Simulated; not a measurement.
# What other settings do to the phonons of TaN (P-6m2)

Aim: a phonon run on TaN (P-6m2) at the usual settings, then tests of other inputs against it.

Method: DFT r2SCAN, scalar-relativistic, plane waves, PAW.

## 1. Starting point

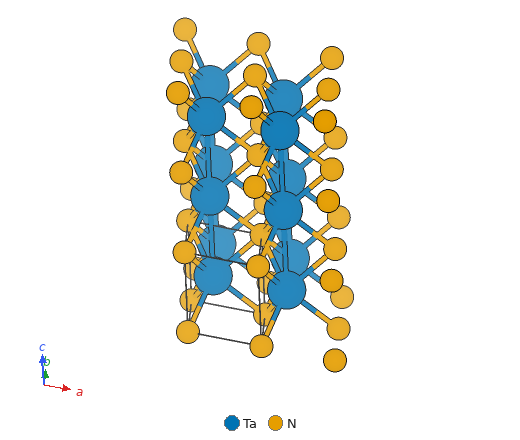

The starting structure, seen from a free direction (tantalum blue, nitrogen orange). 2×2×3 cells are drawn. Bonds to atoms that aren't drawn are left out. Some periodic images of atoms are drawn too.

As a file:

```cif
data_structure
_symmetry_space_group_name_H-M 'P 1'
_symmetry_Int_Tables_number 1
_cell_length_a 2.9361
_cell_length_b 2.9361
_cell_length_c 2.8846
_cell_angle_alpha 90.000
_cell_angle_beta 90.000
_cell_angle_gamma 120.000
_cell_volume 21.54
loop_
_atom_site_label
_atom_site_type_symbol
_atom_site_fract_x
_atom_site_fract_y
_atom_site_fract_z
_atom_site_occupancy
Ta1 Ta 0.33333 0.66667 0.50000 1
N2 N 0.00000 0.00000 0.00000 1
```

## 2. Modes at Γ

The cell comes from relaxations at this level that are not shown. The zone centre comes first: it holds the modes that light can see, as far as symmetry allows. No field response is asked, since the mesh shows no gap.

The input, input.yaml:

```yaml
crystal:
  lattice:
    - [2.9360779998, 0.0, 0.0]
    - [-1.4680389999, 2.5427181353, 0.0]
    - [0.0, 0.0, 2.8845931663]
  atoms:
    - { symbol: Ta, position: [0.3333333333, 0.6666666667, 0.5] }
    - { symbol: "N", position: [0.0, 0.0, 0.0] }
kpoints:
  mp_grid: { grid: [15, 15, 16] }
hamiltonian:
  xc: r2scan
scf:
  occupations: { method: methfessel_paxton, width: 0.15 }
output:
  eigenvalues: true
phonons:
  method: dfpt
```

Started as:

```
> dft run input.yaml --threads 4 --pin off --max-ram 7168MiB --backend cpu --events-out ev --progress --plain --runs-dir out
```

Numbers of over 12 decimals in the logs are rounded to 6 here.

Output:

```text
Engine: dft, aarch64-unknown-linux-gnu
Pseudopotentials: kind: paw
Pseudopotential: Ta, paw, valence charge 13, recommended cutoff 500 eV (meta_gga), Ta.paw
Pseudopotential: N, paw, valence charge 5, recommended cutoff 500 eV (meta_gga), N.paw
Functional definition: r2SCAN
  parameter k0 = 0.174
  parameter k1 = 0.065
  parameter a1 = 4.9479
  exchange = r2scan_x(k0 = k0, k1 = k1, a1 = a1)
  correlation = r2scan_c
Crystal: 2 atoms, lattice volume = 21.535 Å³
Basis set: ecut = 500 eV, 551 PW (Γ), exchange–correlation on 120×120×120 points (125 copies of the dense FFT grid, shifted against one another)
Bands: 13, of which v1, the nominal top of the filled ones, is band 9 counted from 1 (8 counted from 0)
Symmetry: 12 space group operations
k-points: 968 of 3600 (irreducible under 2 space group operations, time reversal used)
Non-local potential: Ta, projectors of the file, l = 0: 3, l = 1: 2, l = 2: 2, l = 3: 1
Non-local potential: N, projectors of the file, l = 0: 2, l = 1: 2, l = 2: 1
PAW form: soft (Blöchl's): semilocal exchange-correlation on the pseudo side does not see the compensation charge
PAW frozen core: Ta, regenerated for the run's functional (the file was generated under x = pbe(κ = 0.804, μ = 0.219515), c = pbe(β = 0.066725))
PAW frozen core: N, regenerated for the run's functional (the file was generated under x = pbe(κ = 0.804, μ = 0.219515), c = pbe(β = 0.066725))
PAW one-centre angular grid: Ta, 590 points (default); XC on 160 Gauss nodes
PAW one-centre angular grid: N, 302 points (default); XC on 160 Gauss nodes
Initial density: superposition of atomic densities (neutral atoms: chi_scale 0, normalization atom), corrected by the library's trained network
Initial wavefunctions: pseudopotential atomic-orbital guess
Functional: x = r2scan, c = r2scan; τ floored in thin density (d = 2e-4 eV/Å³)
SCF iter   1: F=—  HF=-10331.701524 eV  |F-HF|=—  |Δ(HF+E_count)|=         —  Δρ=1.11e-2  dr2=9.13e-3  dr2_τ=1.21e-1  ethr=1.77e-3  ⟨swp⟩=5.6  Hψ=66546  notcnv=0
preconditioner: auto → none  [insulator: Δε(μ)=0.125 eV  Ē_g=11.689 eV  σ=0.150 eV  W_gap=0.64  n_scr=8 (ndim 8)  ℏωp=25.3 eV  f_vac=0.000  D(μ)=0.06/eV (n_scr^D=0)  ε∞_Penn≈5.7]
SCF iter   2: F=—  HF=-10331.801698 eV  |F-HF|=—  |Δ(HF+E_count)|=   1.00e-1  S|Δr|=    0.00e0  Δρ=7.50e-3  dr2=6.42e-3  dr2_τ=4.90e-4  ethr=5.07e-5  ⟨swp⟩=2.3  Hψ=31231  notcnv=0
SCF iter   3: F=—  HF=-10331.805011 eV  |F-HF|=—  |Δ(HF+E_count)|=   3.31e-3  S|Δr|=    0.00e0  Δρ=4.79e-3  dr2=4.28e-3  dr2_τ=6.10e-4  ethr=3.57e-5  ⟨swp⟩=2.0  Hψ=17421  notcnv=0
SCF iter   4: F=—  HF=-10331.804385 eV  |F-HF|=—  |Δ(HF+E_count)|=   6.26e-4  S|Δr|=    0.00e0  Δρ=2.14e-3  dr2=1.03e-3  dr2_τ=6.38e-5  ethr=2.38e-5  ⟨swp⟩=1.8  Hψ=14882  notcnv=0
SCF iter   5: F=—  HF=-10331.804217 eV  |F-HF|=—  |Δ(HF+E_count)|=   1.68e-4  S|Δr|=    0.00e0  Δρ=1.65e-4  dr2=5.62e-6  dr2_τ=4.85e-7  ethr=5.70e-6  ⟨swp⟩=2.0  Hψ=15992  notcnv=0
SCF iter   6: F=—  HF=-10331.804217 eV  |F-HF|=—  |Δ(HF+E_count)|=   5.67e-7  S|Δr|=    0.00e0  Δρ=6.89e-5  dr2=1.02e-6  dr2_τ=6.25e-8  ethr=3.12e-8  ⟨swp⟩=2.3  Hψ=17312  notcnv=0
SCF iter   7: F=—  HF=-10331.804218 eV  |F-HF|=—  |Δ(HF+E_count)|=   6.17e-7  S|Δr|=    0.00e0  Δρ=1.56e-5  dr2=5.46e-8  dr2_τ=3.84e-9  ethr=5.65e-9  ⟨swp⟩=2.5  Hψ=16855  notcnv=0
SCF iter   8: F=—  HF=-10331.804218 eV  |F-HF|=—  |Δ(HF+E_count)|=   2.30e-9  S|Δr|=    0.00e0  Δρ=2.67e-6  dr2=1.62e-9  dr2_τ=9.31e-11  ethr=3.03e-10  ⟨swp⟩=2.2  Hψ=16500  notcnv=0
SCF iter   9: F=—  HF=-10331.804218 eV  |F-HF|=—  |Δ(HF+E_count)|=  4.91e-11  S|Δr|=    0.00e0  Δρ=7.55e-7  dr2=1.23e-10  dr2_τ=6.85e-12  ethr=9.00e-12  ⟨swp⟩=2.4  Hψ=18468  notcnv=0
SCF iter  10: F=-10331.804218 eV  HF=-10331.804218 eV  |F-HF|=7.28e-12  |Δ(HF+E_count)|=  1.82e-12  S|Δr|=    0.00e0  Δρ=1.96e-8  dr2=4.63e-14  dr2_τ=1.74e-14  ethr=1.00e-12  ⟨swp⟩=4.8  Hψ=60811  notcnv=0
SCF 1 converged in 10 iterations: F = -10331.804218 eV  dr2 = 4.63e-14
  greatest PAW one-centre occupation: 0.998 electrons in one spin orbital (limit 2), on the Ta atom at site 0 (counted from 0), in its partial waves of l = 0
DFPT response loops at Γ: preconditioner auto → Kerker (q_TF=auto, 2.648 Å⁻¹) (partly filled bands, converged f_vac=0.000); β = 1.00, the filter's whole step (`scf.mixing.beta` (0.50) is not read by the response loops under this deck's `scf.mixing.preconditioner`; to damp them name `kerker` or `kerker_dos`, under which they read `scf.mixing.beta`, and type it under 1.00, their step now; both keys bind the ground state too); Broyden in place of MSR1
SCF converged after 10 iterations
Stability not checked: this state was not tested for a lower state beside it, because cold or Methfessel-Paxton smearing, or corrected tetrahedra, fill the levels in a way that the test cannot read (fill_not_monotonic; see scf.lower_state_search)
Free energy (F): -10331.804218 eV
Harris-Foulkes:  -10331.804218 eV  (|F-HF|=7.28e-12)
Internal energy: -10331.804165 eV  (E = F + TS)
E sigma→0 (E₀):  -10331.804205 eV
Entropy (-TS):   -0.000053 eV (-0.027 meV/atom)
Fermi energy:    20.255238 eV
--- Per-component energies (eV) ---
  E_band       = -67.986973
  E_kinetic    = 501.387830
  E_local      = -603.177724  (includes V_loc(G=0)·N_el)
  E_nonlocal   = 59.441538
  E_hartree    = 203.849285
  E_xc         = -265.848543
  E_vxc        = -308.556179  (∫ρ·V_xc dr)
  E_paw        = -8552.172331  (= ΣΔE_a)
  E_vpaw       = -140.607075  (= ΣTr[D̂ρ^β])
  E_aug_tail   = 0.000081  (compensation charges beyond the density's cutoff)
  E_vtau       = 15.825987  (kinetic-family band-sum trace: ∫τ·v_τ [+ j·A + Jᵃ·Aᵃ] dr)
  E_ewald      = -1674.498456
  E_core_change = -0.785845  (= ΣΔE_core)
  E_smearing   = -0.000053  (= −TS)
  E_closure    = -0.000000  (closes the sum)
  Σ components = -10331.804218   (vs F -10331.804218, Δ=0.00e0)
--- Band table (eV; the first three rows and the last of 968) ---
  k-point 0: bands = [... 5 lower, 15.4047, 15.4047, 15.8332, 17.0581, 22.7003, 23.9578, 23.9578, 24.4765]
  k-point 1: bands = [... 5 lower, 15.4379, 15.4379, 15.4637, 17.3746, 22.8511, 23.3634, 23.3634, 24.9263]
  k-point 2: bands = [... 5 lower, 14.7098, 15.5334, 15.5334, 18.0177, 22.5447, 22.5447, 23.2614, 25.3073]
  k-point 967: bands = [... 5 lower, 12.2976, 14.7309, 15.4227, 18.5484, 21.5333, 22.8054, 25.1118, 27.0559]
--- Phonons (Γ-DFPT): 4 representative perturbations + reference, on 968 of 3600 k-points (Σ response iterations 27) ---
  k mesh reduced under 2 symmetry operations, with k and −k counted as one. Each operation leaves every solved perturbation unchanged. A smaller set is not considered because the functional reads the kinetic-energy density
  ASR residual: 6.116e-4 → 0.000e0 eV/Å²; symmetrization residual: 1.128e-6 eV/Å²
  ASR residual per site (eV/Å²): 2.21e-5 6.12e-4
  Γ frequencies (cm⁻¹): 0.00 0.00 0.00 530.41 530.41 548.42
  non-analytic LO–TO correction: not included (Born effective charges unavailable; polar crystals: no LO–TO splitting at Γ)
```

Run time: 1.8 min. Hardware: 4 threads of Arm Neoverse V2, shared host; peak memory 1.4 GiB; 7 min of CPU time.

In the SCF lines HF is the Harris–Foulkes energy and dr2 the Hartree energy of the density residual, in eV; the loop may stop once dr2 is under the threshold and the program's other checks hold. Hψ counts applications of the Hamiltonian.

Numbers from this step:

* volume per atom: 10.77 Å³
* gap on the k-mesh: 0 eV
* sum-rule residual before enforcement: 6.12e-4 eV/Å²
* point group: -6m2
* highest optical mode at the zone centre (no LO-TO term): 548.4 cm⁻¹
* lowest optical zone-centre mode: 530.4 cm⁻¹

Patterns of degenerate modes are one choice out of their space. Modes at Γ, with each element's share of the kinetic energy:

```
mode  frequency (cm⁻¹)  symmetry  Ta %  N %
   1               0.0  acoustic    93    7
   2               0.0  acoustic    93    7
   3               0.0  acoustic    93    7
   4             530.4        E'     7   93
   5             530.4        E'     7   93
   6             548.4      A2''     7   93
```

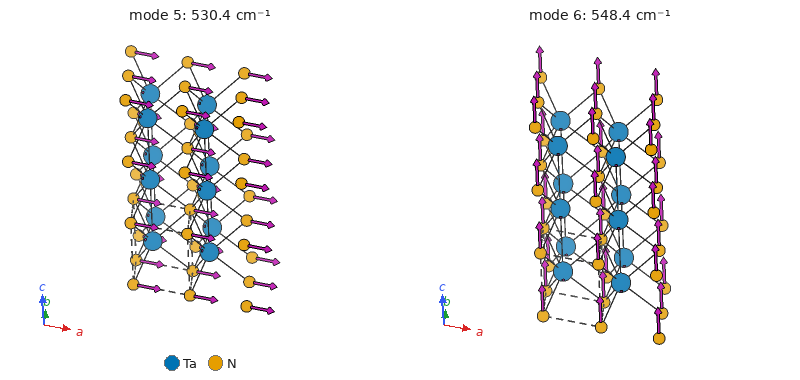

Displacement patterns of modes 5 and 6 at Γ; arrows are exaggerated. Bonds to atoms that aren't drawn are left out. 2×2×3 cells are drawn. Some periodic images of atoms are drawn too.

Before it was imposed, the acoustic sum rule was missed by 6.1e-4 eV/Å². Small misses are needed for a sound result but don't prove that mesh and cutoff are converged. The lowest optical mode is real, 530 cm⁻¹.

## 3. The dispersion

Stability and thermal properties need the whole zone. Linear response on a 2×2×2 q mesh gives force constants as far as a supercell of that size would.

input.yaml, the sections that differ from step 2:

```yaml
kpoints:
  mp_grid: { grid: [16, 16, 16] }
phonons:
  method: dfpt
  qmesh: [2, 2, 2]
  temperatures: { t_max: 1000, t_step: 50 }
  qpath:
    path:
      - [[0.0, 0.0, 0.0], [0.5, 0.0, 0.0], [0.33333333, 0.33333333, 0.0], [0.0, 0.0, 0.0], [0.0, 0.0, 0.5], [0.5, 0.0, 0.5], [0.33333333, 0.33333333, 0.5], [0.0, 0.0, 0.5]]
      - [[0.5, 0.0, 0.5], [0.5, 0.0, 0.0]]
      - [[0.33333333, 0.33333333, 0.5], [0.33333333, 0.33333333, 0.0]]
    npoints: 10
# crystal, hamiltonian, scf, output: as in step 2
```

Output:

```text
Warning: phonons: the dynamical matrix that this run interpolates holds no multipole term above the dipole-dipole one, and a site of this crystal is no centre of inversion, so its interpolated transverse optical and acoustic branches and sound speeds can stay off near Gamma, and the density of states and the thermodynamics with them. What a run solves at a wave vector of phonons.qpoints, Gamma apart, where the deck admits one, is free of this, and under fd what a larger phonons.supercell samples
[...]
Crystal: 2 atoms, lattice volume = 21.535 Å³
Basis set: ecut = 500 eV, 551 PW (Γ), exchange–correlation on 120×120×120 points (125 copies of the dense FFT grid, shifted against one another)
Bands: 13, of which v1, the nominal top of the filled ones, is band 9 counted from 1 (8 counted from 0)
Symmetry: 12 space group operations
k-points: 1098 of 4096 (irreducible under 2 space group operations, time reversal used)
[...]
SCF iter   1: F=—  HF=-10331.701373 eV  |F-HF|=—  |Δ(HF+E_count)|=         —  Δρ=1.11e-2  dr2=9.13e-3  dr2_τ=1.21e-1  ethr=1.77e-3  ⟨swp⟩=5.7  Hψ=75317  notcnv=0
[...]
SCF iter  10: F=-10331.804137 eV  HF=-10331.804137 eV  |F-HF|=0.00e0  |Δ(HF+E_count)|=  3.64e-12  S|Δr|=    0.00e0  Δρ=2.00e-8  dr2=4.65e-14  dr2_τ=1.78e-14  ethr=1.00e-12  ⟨swp⟩=4.8  Hψ=68809  notcnv=0
the search or the solves at the SCF's close seem to have found levels that the self-consistency loop had missed (the run counts 3). By its estimate they hold under 1e-12 electrons; where the run keeps them, the occupations were computed again with them
SCF 1 converged in 10 iterations: F = -10331.804137 eV  dr2 = 4.65e-14
[...]
Basis set: ecut = 500 eV, 551 PW (Γ), exchange–correlation on 96×96×96 points (64 copies of the dense FFT grid, shifted against one another)
k-points: 270 of 4096 (time reversal used)
[...]
iter 1 solved again at ethr=1.07e-7 eV; its pass at ethr=3.10e-3 eV (dr2=1.92e-5 eV) is discarded
SCF iter   1: F=—  HF=-10331.804144 eV  |F-HF|=—  |Δ(HF+E_count)|=         —  Δρ=1.40e-6  dr2=3.67e-10  dr2_τ=6.43e-11  ethr=1.07e-7  ⟨swp⟩=3.7  Hψ=28497  notcnv=0
eigensolver tolerance schedule: the retry pair's looser diagonalisation over-reported the residual by 52347.31 of it (diagonalisation noise at an unbounded share of the residual, at the tolerance the schedule requests for it); recorded, not acted on — ethr = c·dr2/N_el stays at c = 1.0e-1
[...]
SCF iter   2: F=—  HF=-10331.804144 eV  |F-HF|=—  |Δ(HF+E_count)|=   5.68e-7  S|Δr|=    0.00e0  Δρ=1.40e-6  dr2=5.31e-10  dr2_τ=1.26e-10  ethr=2.04e-12  ⟨swp⟩=3.8  Hψ=8592  notcnv=0
[...]
SCF iter   5: F=-10331.804144 eV  HF=-10331.804144 eV  |F-HF|=1.82e-12  |Δ(HF+E_count)|=  9.09e-12  S|Δr|=    0.00e0  Δρ=5.08e-8  dr2=5.29e-13  dr2_τ=1.02e-13  ethr=1.00e-12  ⟨swp⟩=3.1  Hψ=8083  notcnv=0
SCF 2 converged in 5 iterations: F = -10331.804144 eV  dr2 = 5.29e-13
phonons: the bands overlap, so this run is a metal and interpolates without the dipole-dipole term. If the crystal is really an insulator or semiconductor, its LO-TO splitting is missing
[...]
NSCF: frozen V_eff on 270 k-points
WARN: eigensolver did not converge in 4 slots of this pass, the one above among them; of largest residual over every band (k=11): 1 band(s) unlocked (lowest unlocked band 12, counted from 0; max residual 1.19e-5 eV among the unlocked bands, 1.19e-5 eV over every band); of lowest unlocked band (k=11): band 12
[...]
SCF converged after 10 iterations
[...]
Free energy (F): -10331.804137 eV
[...]
Internal energy: -10331.804171 eV  (E = F + TS)
E sigma→0 (E₀):  -10331.804145 eV
Entropy (-TS):   0.000034 eV (0.017 meV/atom)
Fermi energy:    20.230477 eV
[...]
--- Band table (eV; the first three rows and the last of 1098) ---
  k-point 0: bands = [... 5 lower, 15.4048, 15.4048, 15.8331, 17.0582, 22.7004, 23.9578, 23.9578, 24.4764]
  k-point 1: bands = [... 5 lower, 15.4380, 15.4380, 15.4637, 17.3747, 22.8512, 23.3634, 23.3634, 24.9262]
  k-point 2: bands = [... 5 lower, 14.7098, 15.5335, 15.5335, 18.0178, 22.5446, 22.5446, 23.2615, 25.3072]
  k-point 1097: bands = [... 5 lower, 12.3833, 13.0986, 15.8253, 18.9898, 24.5894, 25.3627, 26.3624, 27.7682]
[...]
ASR residual: 6.112e-4 → 0.000e0 eV/Å²; symmetrization residual: 1.112e-6 eV/Å²
  ASR residual per site (eV/Å²): 2.20e-5 6.11e-4
  Γ frequencies (cm⁻¹): 0.00 0.00 0.00 530.53 530.53 547.83
--- Phonons (arbitrary-q DFPT): 4 irreducible q on the 2×2×2 mesh ---
  q = [0.0000, 0.0000, 0.0000] (star 1, of the zone-centre solve; hermiticity 1.55e-7, symmetrization 1.54e-10): -0.00 0.00 0.00 530.53 530.53 547.83
  q = [0.0000, 0.0000, -0.5000] (star 1, 4 solved perturbations in 1854 linear systems a pass and spin channel, the states on 657 of 4096 k-point pairs; hermiticity 2.46e-10, symmetrization 1.23e-10): 150.58 150.58 288.69 488.28 488.28 635.26
  q = [0.0000, -0.5000, 0.0000] (star 3, 6 solved perturbations on 657 of 4096 k-point pairs; hermiticity 4.34e-8, symmetrization 5.58e-14): 178.78 179.08 270.28 529.46 558.59 599.51
[...]
sum rule: each row above includes the acoustic sum rule's correction from the zone centre's row sums; it moved no ω² by more than (3.44 cm⁻¹)²
  mesh force constants: q→R imaginary residual 8.00e-18; ASR residual 6.112e-4 → 0.000e0 eV/Å²; symmetrization residual 3.553e-14 eV/Å²
  interpolated dispersion: 93 rows × 6 modes
  density of states and harmonic sums: on the 24×24×22 q-mesh, interpolated from the force constants of a 2×2×2 supercell (no non-analytic term)
  largest difference from the sums on the solved wave vectors: F 5.85e-2 eV, S 9.08e-5 and C_V 3.23e-5 eV/K
  zero-point energy: 0.142377 eV/cell   skipped modes (ω ≤ 0): 3   left out of the sums: 3.95e-5 of the cell's modes: C_V's classical limit lies that fraction below 3 k_B per atom; for a crystal, a wire or a layer, F and S can be off by more, and a phonons.interpolated_qmesh denser along its periods is the remedy for the sampling
```

Elapsed: 6.3 min, on 4 threads; peak memory 1.6 GiB.

Numbers from this step:

```yaml
sum_rule_residual_before_enforcement: 6.11e-4 eV/Å²
lowest_frequency_on_the_path: 0 cm⁻¹
highest_frequency_on_the_path_or_at_a_solved_wavevector: 635.3 cm⁻¹
mean_frequency: 382.8 cm⁻¹
highest_optical_mode_at_the_zone_centre_no_lo_to_term: 547.8 cm⁻¹
lowest_optical_zone_centre_mode: 530.5 cm⁻¹
lowest_mode_on_the_q_mesh_acoustic_modes_at_gamma_apart: 150.6 cm⁻¹
edges_of_the_widest_gap_between_branches_on_path_and_mesh: 288.7, 488.3 cm⁻¹
```

Frequencies (cm⁻¹) solved at each irreducible wavevector; negative means imaginary. Frequencies by wavevector, by row:

```
q in reciprocal lattice units  star  mode 1  mode 2  mode 3  mode 4  mode 5  mode 6
                        0 0 0     1       0       0       0   530.5   530.5   547.8
                     0 0 -0.5     1   150.6   150.6   288.7   488.3   488.3   635.3
                     0 -0.5 0     3   178.8   179.1   270.3   529.5   558.6   599.5
                  0 -0.5 -0.5     3     198     237   245.3   558.1     592   605.1
```

Symmetry leaves 4 wavevectors to solve. The lowest mode among them, the acoustic zeros apart, lies at q = (0, 0, -0.5) and is real, 151 cm⁻¹.

[end of part 1 of 3]

[Logs are printed without paths, hosts, clocks, repeated set-up lines and the standing remarks that a program may print on its own settings, such as how far it seeks lower states.]

[Hosts, paths, dates, database ids (printed as entryN), source tags and the programs' standing remarks are cut or masked in the printed files.]
